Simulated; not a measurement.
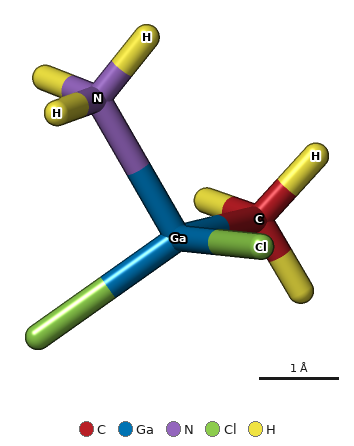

Fig. 1: The starting structure (stick view, seen at a tilt). Sticks mark near contacts. Bond lengths as drawn: Cl–Ga 2.19 Å, C–Ga 1.96 Å, C–H 1.09 Å, Ga–N 2.10 Å and H–N 1.01 to 1.02 Å.

Molecular dynamics of CH6Cl2GaN (part 1 of 2)

- system: CH6Cl2GaN, SMILES [CH3][Ga-]([NH3+])([Cl])[Cl]
- method: RKS revPBE/6-31G*

The geometry comes from this level: PBE0-D4/def2-TZVP.

### The input
```yaml
crystal:
  periodic: [false, false, false]
  atoms:
    - {symbol: C, position_ang: [-1.648766, 0.261655, 0.572142]}
    - {symbol: Ga, position_ang: [-0.051103, 0.569210, -0.514756]}
    - {symbol: N, position_ang: [1.439146, -0.803918, 0.046104]}
    - {symbol: Cl, position_ang: [-0.073402, -0.000604, -2.625866]}
    - {symbol: Cl, position_ang: [1.161071, 2.351374, -0.144903]}
    - {symbol: H, position_ang: [-2.425817, 0.973831, 0.290129]}
    - {symbol: H, position_ang: [-2.039166, -0.745430, 0.414408]}
    - {symbol: H, position_ang: [-1.431024, 0.400816, 1.632700]}
    - {symbol: H, position_ang: [2.236261, -0.602562, -0.550066]}
    - {symbol: H, position_ang: [1.732593, -0.693031, 1.010894]}
    - {symbol: H, position_ang: [1.165607, -1.768243, -0.110287]}
basis:
  gaussian: {orbitals: "6-31G*"}
hamiltonian: {xc: {name: revPBE}}
md: {timestep: 1 fs, n_steps: 50, ensemble: nve, temperature: 700, initial_velocities: maxwell_boltzmann, seed: 516}
```

Run on 4 threads of Arm Neoverse V1, 23 GiB of memory available, shared host.

Launch command:
```bash
dft run in.yaml --threads 4 --pin off --events-out ev --progress --plain --max-ram 11315MiB
```

### Output
```
Functional definition: revPBE
  name "revPBE"
  cite "Zhang & Yang, Phys. Rev. Lett. 80, 890 (1998) doi:10.1103/PhysRevLett.80.890"
  cite "Perdew, Burke & Ernzerhof, Phys. Rev. Lett. 77, 3865 (1996) doi:10.1103/PhysRevLett.77.3865"
  parameter kappa = 1.245
  parameter beta = 0.06672455060314922
  exchange = pbe_x(kappa = kappa, mu = beta*pi^2/3)
  correlation = pbe_c(beta = beta)
1465 factors; their error is unknown
mean field evaluation 1: about -80023.1224 eV, gradient 7.6e1 eV
mean field evaluation 2: about -80005.7978 eV, gradient 1.1e2 eV
mean field evaluation 4: about -80034.7335 eV, gradient 4.6e0 eV
mean field evaluation 8: about -80034.7893 eV, gradient 1.1e-1 eV
mean field evaluation 16: about -80034.7436 eV, gradient 1.1e-4 eV
mean field -80034.74357707 eV, -2941.2225769598 hartree, gradient 3.8e-5 eV, S^2 0.000000; 0 other end points of the search recorded, 0 dependent functions left out
the calculation of the forces begins
reference -80034.74363764 eV, -2941.2225791857 hartree; 42, 42 occupied and 73, 73 virtual orbitals, 1465 factors
md step     0: t =     0.00 fs  T =   700.0 K  F+E_penalty+E_count = -80034.74357707 eV  E_kin = 0.814338 eV  conserved = -80033.92923908 eV  (26 SCF iters)
these checks for a lower state are left out or cut short: starts, cluster_reference, orbital_swaps, neighbouring_geometries, increment
1465 factors; their error is unknown
mean field -80034.63819936 eV, -2941.2187044002 hartree, gradient 2.1e-5 eV, S^2 0.000000; 0 other end points of the search recorded, 0 dependent functions left out
the calculation of the forces begins
reference -80034.63825998 eV, -2941.2187066281 hartree; 42, 42 occupied and 73, 73 virtual orbitals, 1465 factors
md step     1: t =     1.00 fs  T =   616.2 K  F+E_penalty+E_count = -80034.63819936 eV  E_kin = 0.716880 eV  conserved = -80033.92131957 eV  (28 SCF iters)
[... from here on the SCF iterations and repeated set-up lines of each step are left out, up to the last step ...]
md step     2: t =     2.00 fs  T =   469.6 K  F+E_penalty+E_count = -80034.45252213 eV  E_kin = 0.546264 eV  conserved = -80033.90625827 eV  (29 SCF iters)
md step     3: t =     3.00 fs  T =   421.5 K  F+E_penalty+E_count = -80034.39796341 eV  E_kin = 0.490406 eV  conserved = -80033.90755761 eV  (28 SCF iters)
md step     4: t =     4.00 fs  T =   471.4 K  F+E_penalty+E_count = -80034.46595240 eV  E_kin = 0.548399 eV  conserved = -80033.91755389 eV  (29 SCF iters)
md step     5: t =     5.00 fs  T =   504.6 K  F+E_penalty+E_count = -80034.50917453 eV  E_kin = 0.587035 eV  conserved = -80033.92213967 eV  (29 SCF iters)
md step     6: t =     6.00 fs  T =   452.4 K  F+E_penalty+E_count = -80034.44680697 eV  E_kin = 0.526345 eV  conserved = -80033.92046226 eV  (28 SCF iters)
md step     7: t =     7.00 fs  T =   343.5 K  F+E_penalty+E_count = -80034.31025911 eV  E_kin = 0.399657 eV  conserved = -80033.91060211 eV  (29 SCF iters)
md step     8: t =     8.00 fs  T =   299.3 K  F+E_penalty+E_count = -80034.25123970 eV  E_kin = 0.348219 eV  conserved = -80033.90302047 eV  (29 SCF iters)
md step     9: t =     9.00 fs  T =   393.0 K  F+E_penalty+E_count = -80034.37034371 eV  E_kin = 0.457165 eV  conserved = -80033.91317916 eV  (29 SCF iters)
md step    10: t =    10.00 fs  T =   514.6 K  F+E_penalty+E_count = -80034.52422292 eV  E_kin = 0.598708 eV  conserved = -80033.92551534 eV  (28 SCF iters)
md step    11: t =    11.00 fs  T =   516.5 K  F+E_penalty+E_count = -80034.52712531 eV  E_kin = 0.600906 eV  conserved = -80033.92621946 eV  (29 SCF iters)
md step    12: t =    12.00 fs  T =   395.0 K  F+E_penalty+E_count = -80034.37317231 eV  E_kin = 0.459506 eV  conserved = -80033.91366656 eV  (29 SCF iters)
md step    13: t =    13.00 fs  T =   301.4 K  F+E_penalty+E_count = -80034.25308378 eV  E_kin = 0.350612 eV  conserved = -80033.90247225 eV  (30 SCF iters)
md step    14: t =    14.00 fs  T =   354.9 K  F+E_penalty+E_count = -80034.32370018 eV  E_kin = 0.412856 eV  conserved = -80033.91084426 eV  (30 SCF iters)
md step    15: t =    15.00 fs  T =   469.4 K  F+E_penalty+E_count = -80034.47011737 eV  E_kin = 0.546029 eV  conserved = -80033.92408871 eV  (29 SCF iters)
md step    16: t =    16.00 fs  T =   490.8 K  F+E_penalty+E_count = -80034.49562590 eV  E_kin = 0.570966 eV  conserved = -80033.92465976 eV  (29 SCF iters)
md step    17: t =    17.00 fs  T =   404.4 K  F+E_penalty+E_count = -80034.38413767 eV  E_kin = 0.470488 eV  conserved = -80033.91364936 eV  (28 SCF iters)
md step    18: t =    18.00 fs  T =   332.4 K  F+E_penalty+E_count = -80034.29241070 eV  E_kin = 0.386648 eV  conserved = -80033.90576305 eV  (29 SCF iters)
md step    19: t =    19.00 fs  T =   366.6 K  F+E_penalty+E_count = -80034.33629067 eV  E_kin = 0.426523 eV  conserved = -80033.90976730 eV  (29 SCF iters)
md step    20: t =    20.00 fs  T =   469.8 K  F+E_penalty+E_count = -80034.46395070 eV  E_kin = 0.546565 eV  conserved = -80033.91738592 eV  (29 SCF iters)
md step    21: t =    21.00 fs  T =   545.4 K  F+E_penalty+E_count = -80034.55745652 eV  E_kin = 0.634522 eV  conserved = -80033.92293486 eV  (29 SCF iters)
md step    22: t =    22.00 fs  T =   526.6 K  F+E_penalty+E_count = -80034.53432413 eV  E_kin = 0.612622 eV  conserved = -80033.92170197 eV  (30 SCF iters)
md step    23: t =    23.00 fs  T =   442.4 K  F+E_penalty+E_count = -80034.42545524 eV  E_kin = 0.514682 eV  conserved = -80033.91077300 eV  (30 SCF iters)
md step    24: t =    24.00 fs  T =   419.9 K  F+E_penalty+E_count = -80034.39325468 eV  E_kin = 0.488527 eV  conserved = -80033.90472752 eV  (31 SCF iters)
md step    25: t =    25.00 fs  T =   514.0 K  F+E_penalty+E_count = -80034.51525074 eV  E_kin = 0.597977 eV  conserved = -80033.91727344 eV  (30 SCF iters)
md step    26: t =    26.00 fs  T =   595.8 K  F+E_penalty+E_count = -80034.61989210 eV  E_kin = 0.693136 eV  conserved = -80033.92675581 eV  (30 SCF iters)
md step    27: t =    27.00 fs  T =   561.1 K  F+E_penalty+E_count = -80034.57155088 eV  E_kin = 0.652781 eV  conserved = -80033.91877010 eV  (29 SCF iters)
md step    28: t =    28.00 fs  T =   479.8 K  F+E_penalty+E_count = -80034.46915980 eV  E_kin = 0.558200 eV  conserved = -80033.91095959 eV  (30 SCF iters)
md step    29: t =    29.00 fs  T =   442.6 K  F+E_penalty+E_count = -80034.42605996 eV  E_kin = 0.514846 eV  conserved = -80033.91121413 eV  (30 SCF iters)
md step    30: t =    30.00 fs  T =   456.9 K  F+E_penalty+E_count = -80034.44480346 eV  E_kin = 0.531550 eV  conserved = -80033.91325302 eV  (30 SCF iters)
md step    31: t =    31.00 fs  T =   492.2 K  F+E_penalty+E_count = -80034.48912313 eV  E_kin = 0.572603 eV  conserved = -80033.91652012 eV  (31 SCF iters)
md step    32: t =    32.00 fs  T =   505.1 K  F+E_penalty+E_count = -80034.50735057 eV  E_kin = 0.587611 eV  conserved = -80033.91973923 eV  (29 SCF iters)
md step    33: t =    33.00 fs  T =   461.2 K  F+E_penalty+E_count = -80034.45575420 eV  E_kin = 0.536528 eV  conserved = -80033.91922655 eV  (30 SCF iters)
md step    34: t =    34.00 fs  T =   381.5 K  F+E_penalty+E_count = -80034.35567929 eV  E_kin = 0.443850 eV  conserved = -80033.91182915 eV  (30 SCF iters)
md step    35: t =    35.00 fs  T =   352.2 K  F+E_penalty+E_count = -80034.31835216 eV  E_kin = 0.409770 eV  conserved = -80033.90858249 eV  (30 SCF iters)
md step    36: t =    36.00 fs  T =   405.5 K  F+E_penalty+E_count = -80034.38820313 eV  E_kin = 0.471754 eV  conserved = -80033.91644873 eV  (28 SCF iters)
md step    37: t =    37.00 fs  T =   463.5 K  F+E_penalty+E_count = -80034.46014812 eV  E_kin = 0.539243 eV  conserved = -80033.92090561 eV  (29 SCF iters)
md step    38: t =    38.00 fs  T =   463.6 K  F+E_penalty+E_count = -80034.45850349 eV  E_kin = 0.539356 eV  conserved = -80033.91914734 eV  (29 SCF iters)
md step    39: t =    39.00 fs  T =   419.4 K  F+E_penalty+E_count = -80034.40221175 eV  E_kin = 0.487867 eV  conserved = -80033.91434456 eV  (30 SCF iters)
md step    40: t =    40.00 fs  T =   383.0 K  F+E_penalty+E_count = -80034.35736179 eV  E_kin = 0.445569 eV  conserved = -80033.91179231 eV  (30 SCF iters)
md step    41: t =    41.00 fs  T =   388.0 K  F+E_penalty+E_count = -80034.36337337 eV  E_kin = 0.451418 eV  conserved = -80033.91195576 eV  (30 SCF iters)
md step    42: t =    42.00 fs  T =   432.0 K  F+E_penalty+E_count = -80034.41699337 eV  E_kin = 0.502564 eV  conserved = -80033.91442951 eV  (30 SCF iters)
md step    43: t =    43.00 fs  T =   479.1 K  F+E_penalty+E_count = -80034.47698971 eV  E_kin = 0.557309 eV  conserved = -80033.91968080 eV  (30 SCF iters)
md step    44: t =    44.00 fs  T =   470.2 K  F+E_penalty+E_count = -80034.46909367 eV  E_kin = 0.546991 eV  conserved = -80033.92210308 eV  (30 SCF iters)
md step    45: t =    45.00 fs  T =   394.6 K  F+E_penalty+E_count = -80034.37311882 eV  E_kin = 0.459020 eV  conserved = -80033.91409906 eV  (29 SCF iters)
md step    46: t =    46.00 fs  T =   345.3 K  F+E_penalty+E_count = -80034.30923173 eV  E_kin = 0.401754 eV  conserved = -80033.90747791 eV  (29 SCF iters)
md step    47: t =    47.00 fs  T =   387.1 K  F+E_penalty+E_count = -80034.36619365 eV  E_kin = 0.450297 eV  conserved = -80033.91589690 eV  (30 SCF iters)
md step    48: t =    48.00 fs  T =   439.7 K  F+E_penalty+E_count = -80034.43344041 eV  E_kin = 0.511499 eV  conserved = -80033.92194110 eV  (30 SCF iters)
md step    49: t =    49.00 fs  T =   426.9 K  F+E_penalty+E_count = -80034.41519296 eV  E_kin = 0.496593 eV  conserved = -80033.91860032 eV  (30 SCF iters)
these checks for a lower state are left out or cut short: starts, cluster_reference, orbital_swaps, neighbouring_geometries, increment
1465 factors; their error is unknown
mean field -80034.34579990 eV, -2941.2079589184 hartree, gradient 7.3e-6 eV, S^2 0.000000; 0 other end points of the search recorded, 0 dependent functions left out
the calculation of the forces begins
reference -80034.34585866 eV, -2941.2079610775 hartree; 42, 42 occupied and 73, 73 virtual orbitals, 1465 factors
1465 factors; their error is unknown
mean field evaluation 416: about -80034.3951 eV, gradient 1.1e-1 eV
mean field -80034.34579990 eV, -2941.2079589184 hartree, gradient 8.5e-6 eV, S^2 0.000000; 1 other end points of the search recorded, 0 dependent functions left out
the calculation of the forces begins
reference -80034.34585866 eV, -2941.2079610775 hartree; 42, 42 occupied and 73, 73 virtual orbitals, 1465 factors
md step    50: t =    50.00 fs  T =   370.9 K  F+E_penalty+E_count = -80034.34579990 eV  E_kin = 0.431484 eV  conserved = -80033.91431609 eV  (29 SCF iters)
```

Run time: the run behind this (11 atoms in its input) needed 78 s on 4 threads of Arm Neoverse V1. The machine was shared with other jobs. The program was a development build.
